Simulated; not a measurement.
# Al2O+ (quartet): one geometry, many settings

What do other methods and options give for Al2O+ (quartet) at this geometry, and how long do they take?

The runs use an electronic-structure code, Gaussian basis; the settings change from run to run.

40 further runs of the same task are left out: 12 for a known fault of the program, 14 that didn't finish, 14 set aside as unsound or not needed.

### Step 1. The system

The geometry is a PBE0/def2-TZVP stationary point (not a proven minimum) of the parent state, kept for this charge and spin.

3 atoms, charge 1, spin multiplicity 4.

Atoms are counted from 1 here; the program's logs count them from 0.

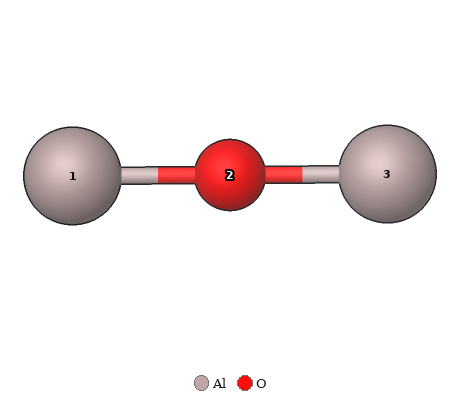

The geometry (aluminium light grey, oxygen red); atoms are numbered from 1 in the order of the file.

Coordinates:

```xyz
3
charge 1, multiplicity 4
Al    0.00000    0.00000    1.69910
O     0.00000    0.00000    0.00000
Al    0.00000    0.00000   -1.69910
```

### Step 2. CCSD(T) on ROHF/STO-3G

Contents of in.yaml:

```yaml
crystal:
  periodic: [false, false, false]
  atoms:
    - {symbol: Al, position_ang: [0.000000, 0.000000, 1.699100]}
    - {symbol: O, position_ang: [0.000000, 0.000000, 0.000000]}
    - {symbol: Al, position_ang: [0.000000, 0.000000, -1.699100]}
basis:
  gaussian: {orbitals: STO-3G}
total_charge: 1
magnetization: {spin_polarized: false, initial_magnetization: 3}
correlation: {method: ccsd_t, electrons: all, diis_vectors: 12}
accuracy: high
```

Command:

```
dft run in.yaml --threads 1 --pin off --events-out ev --progress --plain --max-ram 2393MiB
```

The log of the run:

```text
Functional definition: HF
  name "HF"
  cite "Fock, Z. Phys. 61, 126 (1930) doi:10.1007/BF01340294"
  parent pbe
  exchange = exact_x
  correlation = 0
400 factors; integrals over basis functions are off by at most 2.1e-8 eV
mean field evaluation 1: about -15001.9148 eV, gradient 3.7e1 eV
mean field evaluation 2: about -15001.9584 eV, gradient 3.7e1 eV
mean field evaluation 4: about -15009.2330 eV, gradient 1.1e1 eV
mean field evaluation 8: about -15009.8565 eV, gradient 6.7e-2 eV
mean field evaluation 16: about -15009.8498 eV, gradient 1.8e-4 eV
mean field evaluation 32: about -15009.9713 eV, gradient 2.5e-8 eV
mean field evaluation 64: about -15009.8498 eV, gradient 4.8e-7 eV
mean field evaluation 96: about -15003.9150 eV, gradient 3.0e1 eV
mean field evaluation 128: about -15010.3833 eV, gradient 1.6e-1 eV
mean field evaluation 160: about -15010.2398 eV, gradient 2.0e-1 eV
mean field evaluation 192: about -15001.8078 eV, gradient 2.6e-1 eV
mean field evaluation 224: about -15004.3245 eV, gradient 1.4e-3 eV
mean field evaluation 256: about -15009.9614 eV, gradient 8.2e-1 eV
mean field evaluation 288: about -15010.3844 eV, gradient 1.5e-1 eV
mean field evaluation 320: about -15010.3851 eV, gradient 3.0e-2 eV
mean field evaluation 352: about -15010.2105 eV, gradient 4.8e-2 eV
mean field evaluation 384: about -15004.1609 eV, gradient 5.0e-4 eV
mean field evaluation 416: about -15007.7679 eV, gradient 5.3e-4 eV
mean field evaluation 448: about -15006.9870 eV, gradient 9.8e-3 eV
mean field evaluation 480: about -15006.0969 eV, gradient 5.0e0 eV
mean field evaluation 512: about -15005.2336 eV, gradient 1.3e-2 eV
mean field evaluation 544: about -15009.8498 eV, gradient 5.5e-4 eV
mean field evaluation 576: about -15001.8081 eV, gradient 2.5e-2 eV
mean field evaluation 608: about -15007.6758 eV, gradient 2.7e-4 eV
mean field evaluation 640: about -15006.3291 eV, gradient 6.5e-2 eV
mean field evaluation 672: about -15006.2346 eV, gradient 1.1e-2 eV
mean field evaluation 704: about -15006.9870 eV, gradient 1.1e-3 eV
mean field evaluation 736: about -15005.0917 eV, gradient 5.4e0 eV
mean field evaluation 768: about -15007.3291 eV, gradient 2.7e1 eV
mean field evaluation 800: about -15008.1796 eV, gradient 3.8e-2 eV
mean field evaluation 832: about -15006.9862 eV, gradient 3.9e-1 eV
mean field evaluation 864: about -15006.2330 eV, gradient 5.4e-1 eV
mean field evaluation 896: about -15005.2330 eV, gradient 9.1e-2 eV
mean field evaluation 928: about -15008.1799 eV, gradient 5.7e-2 eV
mean field evaluation 960: about -15007.7679 eV, gradient 1.0e-4 eV
mean field evaluation 992: about -15006.7467 eV, gradient 8.7e-3 eV
mean field evaluation 1024: about -15005.4883 eV, gradient 3.9e-3 eV
mean field evaluation 1056: about -15004.0385 eV, gradient 5.1e0 eV
mean field evaluation 1088: about -15009.9713 eV, gradient 5.8e-2 eV
mean field evaluation 1120: about -15010.3817 eV, gradient 5.5e-1 eV
mean field evaluation 1152: about -15010.3826 eV, gradient 3.3e-1 eV
mean field evaluation 1184: about -15010.2104 eV, gradient 3.0e-2 eV
mean field evaluation 1216: about -15004.1609 eV, gradient 2.3e-2 eV
mean field evaluation 1248: about -15004.1609 eV, gradient 2.8e-3 eV
mean field -15010.38406337 eV, -551.6214399251 hartree, gradient 5.4e-8 eV, S^2 3.750000; 17 other end points of the search recorded, 0 dependent functions left out
mean field evaluation 1280: about -15010.1502 eV, gradient 1.4e0 eV
mean field evaluation 1312: about -15008.4926 eV, gradient 6.8e0 eV
determinant -15010.38406337 eV, -551.6214399251 hartree, with singles and doubles -15012.39008192 eV, -551.6951597472 hartree
determinant -15010.21040372 eV, -551.6150580508 hartree, with singles and doubles -15012.19391590 eV, -551.6879507788 hartree
determinant -15009.97129703 eV, -551.6062710418 hartree, with singles and doubles -15013.12677140 eV, -551.7222325860 hartree
determinant -15009.84978223 eV, -551.6018054553 hartree, with singles and doubles -15013.21499060 eV, -551.7254745820 hartree
determinant -15008.17326840 eV, -551.5401947086 hartree, with singles and doubles -15011.35258623 eV, -551.6570324839 hartree
determinant -15007.76789512 eV, -551.5252975151 hartree, with singles and doubles -15012.23148416 eV, -551.6893313870 hartree
determinant -15007.67581961 eV, -551.5219138027 hartree, with singles and doubles -15012.06874385 eV, -551.6833507907 hartree
determinant -15006.98703729 eV, -551.4966015194 hartree, with singles and doubles -15011.15587428 eV, -551.6498034529 hartree
determinant -15009.97129703 eV, -551.6062710418 hartree, with singles and doubles -15013.15808397 eV, -551.7233833017 hartree
determinant -15009.84978223 eV, -551.6018054553 hartree, with singles and doubles -15013.21739749 eV, -551.7255630336 hartree
mean field evaluation 1344: about -15009.8498 eV, gradient 5.1e-7 eV
reference -15009.84978223 eV, -551.6018054553 hartree; 18, 15 occupied and 5, 8 virtual orbitals, 400 factors
second order -2.74831882 eV of doubles, -0.11888902 eV of singles
cycle   1  -2.76527910 eV  change   -4.0e-1 eV  update   1.1e-1
cycle   2  -3.04537909 eV  change   -2.8e-1 eV  update   5.5e-2
cycle   3  -3.35776138 eV  change   -3.1e-1 eV  update   3.5e-2
cycle   4  -3.35765279 eV  change    1.1e-4 eV  update   6.8e-3
cycle   5  -3.36520821 eV  change   -7.6e-3 eV  update   3.9e-3
cycle   6  -3.36933595 eV  change   -4.1e-3 eV  update   1.2e-3
cycle   7  -3.36569454 eV  change    3.6e-3 eV  update   4.9e-4
cycle   8  -3.36836298 eV  change   -2.7e-3 eV  update   2.5e-4
cycle   9  -3.36780861 eV  change    5.5e-4 eV  update   1.2e-4
cycle  10  -3.36754887 eV  change    2.6e-4 eV  update   4.5e-5
cycle  11  -3.36764544 eV  change   -9.7e-5 eV  update   1.6e-5
cycle  12  -3.36761132 eV  change    3.4e-5 eV  update   6.3e-6
cycle  13  -3.36761453 eV  change   -3.2e-6 eV  update   2.9e-6
cycle  14  -3.36761594 eV  change   -1.4e-6 eV  update   1.2e-6
cycle  15  -3.36761637 eV  change   -4.3e-7 eV  update   5.0e-7
cycle  16  -3.36761592 eV  change    4.5e-7 eV  update   2.0e-7
cycle  17  -3.36761589 eV  change    3.4e-8 eV  update   9.5e-8
cycle  18  -3.36761593 eV  change   -3.7e-8 eV  update   6.0e-8
cycle  19  -3.36761603 eV  change   -1.0e-7 eV  update   3.5e-8
cycle  20  -3.36761543 eV  change    6.0e-7 eV  update   1.0e-7
cycle  21  -3.36761529 eV  change    1.4e-7 eV  update   5.8e-8
cycle  22  -3.36761531 eV  change   -1.7e-8 eV  update   2.2e-8
cycle  23  -3.36761532 eV  change   -6.2e-9 eV  update   1.1e-8
cycle  24  -3.36761532 eV  change   -6.4e-9 eV  update   5.5e-9
cycle  25  -3.36761532 eV  change  -8.7e-10 eV  update   1.5e-9
perturbative correction -0.33863795 eV, -0.0124447152 hartree
WARN: these amplitudes may be one of several solutions (largest doubles amplitude 0.13, level shift 5.08 eV)
Total energy: -15013.55603550 eV, -551.7380077510 hartree
```

It took 5 s on 1 thread of Arm Neoverse V1, shared host.

From the report: correlation -3.7063 eV; T1 0.029; largest double amplitude 0.13. The report flags that the cluster equations may have other roots.

### Step 3. BCCD on ROHF/6-31G*

Contents of in.yaml:

```yaml
crystal:
  periodic: [false, false, false]
  atoms:
    - {symbol: Al, position_ang: [0.000000, 0.000000, 1.699100]}
    - {symbol: O, position_ang: [0.000000, 0.000000, 0.000000]}
    - {symbol: Al, position_ang: [0.000000, 0.000000, -1.699100]}
basis:
  gaussian: {orbitals: "6-31G*"}
total_charge: 1
magnetization: {spin_polarized: false, initial_magnetization: 3}
hamiltonian: {pseudopotentials: {relativity: scalar}}
correlation: {method: bccd, electrons: outside_noble_gas}
scf: {omitted_lower_state_checks: [cluster_reference]}
output: {forces: true}
```

Launched as before.

The log of the run:

```text
Functional definition: HF
  name "HF"
  cite "Fock, Z. Phys. 61, 126 (1930) doi:10.1007/BF01340294"
  parent pbe
  exchange = exact_x
  correlation = 0
these checks for a lower state are left out or cut short: cluster_reference
455 factors; integrals over basis functions are off by at most 7.0e-4 eV
mean field evaluation 1: about -15204.4728 eV, gradient 7.5e1 eV
mean field evaluation 2: about -15204.5046 eV, gradient 7.5e1 eV
mean field evaluation 4: about -15215.4299 eV, gradient 2.4e1 eV
mean field evaluation 8: about -15217.0004 eV, gradient 6.0e-1 eV
mean field evaluation 16: about -15217.0035 eV, gradient 8.7e-4 eV
mean field evaluation 32: about -15204.4728 eV, gradient 7.5e1 eV
mean field evaluation 64: about -15217.0035 eV, gradient 1.1e-3 eV
mean field evaluation 96: about -15217.0035 eV, gradient 9.7e-4 eV
mean field evaluation 128: about -15217.7163 eV, gradient 2.3e-1 eV
mean field evaluation 160: about -15211.7066 eV, gradient 3.1e1 eV
mean field evaluation 192: about -15217.7149 eV, gradient 1.7e-1 eV
mean field evaluation 224: about -15213.0962 eV, gradient 2.3e0 eV
mean field evaluation 256: about -15217.0035 eV, gradient 2.5e-3 eV
mean field -15217.71715739 eV, -559.2407905950 hartree, gradient 6.0e-6 eV, S^2 3.750000; 14 other end points of the search recorded, 0 dependent functions left out
11 core orbitals not correlated: weight in the atoms' cores, before any rotation towards them, 1.000 or more for the frozen orbitals, at most 0.000 for the correlated occupied ones
reference -15217.71715739 eV, -559.2407905950 hartree; 7, 4 occupied and 35, 38 virtual orbitals, 455 factors
second order -6.18677147 eV of doubles, -0.01846223 eV of singles
cycle   1  -6.03955161 eV  change    1.7e-1 eV  update   1.1e-1
cycle   2  -6.26736464 eV  change   -2.3e-1 eV  update   5.2e-2
cycle   3  -6.36702489 eV  change   -1.0e-1 eV  update   4.6e-2
cycle   4  -6.37920158 eV  change   -1.2e-2 eV  update   3.4e-2
cycle   5  -6.43417520 eV  change   -5.5e-2 eV  update   2.8e-2
cycle   6  -6.46284881 eV  change   -2.9e-2 eV  update   2.1e-2
cycle   7  -6.42353246 eV  change    3.9e-2 eV  update   1.4e-2
cycle   8  -6.47151370 eV  change   -4.8e-2 eV  update   6.1e-3
cycle   9  -6.45435952 eV  change    1.7e-2 eV  update   5.7e-3
cycle  10  -6.44189153 eV  change    1.2e-2 eV  update   2.6e-3
cycle  11  -6.44080502 eV  change    1.1e-3 eV  update   5.1e-4
cycle  12  -6.44050317 eV  change    3.0e-4 eV  update   2.8e-4
cycle  13  -6.44011323 eV  change    3.9e-4 eV  update   1.1e-4
cycle  14  -6.44046591 eV  change   -3.5e-4 eV  update   8.9e-5
cycle  15  -6.44061231 eV  change   -1.5e-4 eV  update   3.1e-5
cycle  16  -6.44058995 eV  change    2.2e-5 eV  update   1.0e-5
cycle  17  -6.44059691 eV  change   -7.0e-6 eV  update   5.0e-6
cycle  18  -6.44059616 eV  change    7.5e-7 eV  update   2.5e-6
cycle  19  -6.44059540 eV  change    7.5e-7 eV  update   9.7e-7
cycle  20  -6.44059570 eV  change   -2.9e-7 eV  update   4.9e-7
the calculation of the forces begins
WARN: the results are in doubt because the forces break the atoms' symmetry
Total energy: -15224.15775309 eV, -559.4774781213 hartree
Relativity: scalar
Atom 0 at     0.000000     0.000000     1.699100 Å, force     0.000000    -0.000000     0.006539 eV/Å
Atom 1 at     0.000000     0.000000     0.000000 Å, force     0.000000     0.000000     0.017777 eV/Å
Atom 2 at     0.000000     0.000000    -1.699100 Å, force    -0.000000    -0.000000    -0.024316 eV/Å
Dipole moment:    -0.000000    -0.000000     0.005152 e Å
In doubt: the forces break the atoms' symmetry
Checks for a lower state left out: cluster_reference
```

Run time: 8 s. Hardware: 1 thread of Arm Neoverse V1, shared host.

From the report: correlation -6.4406 eV; largest double amplitude 0.05. Mind the lines of doubt at the end of the log.

[end of part 1 of 2]
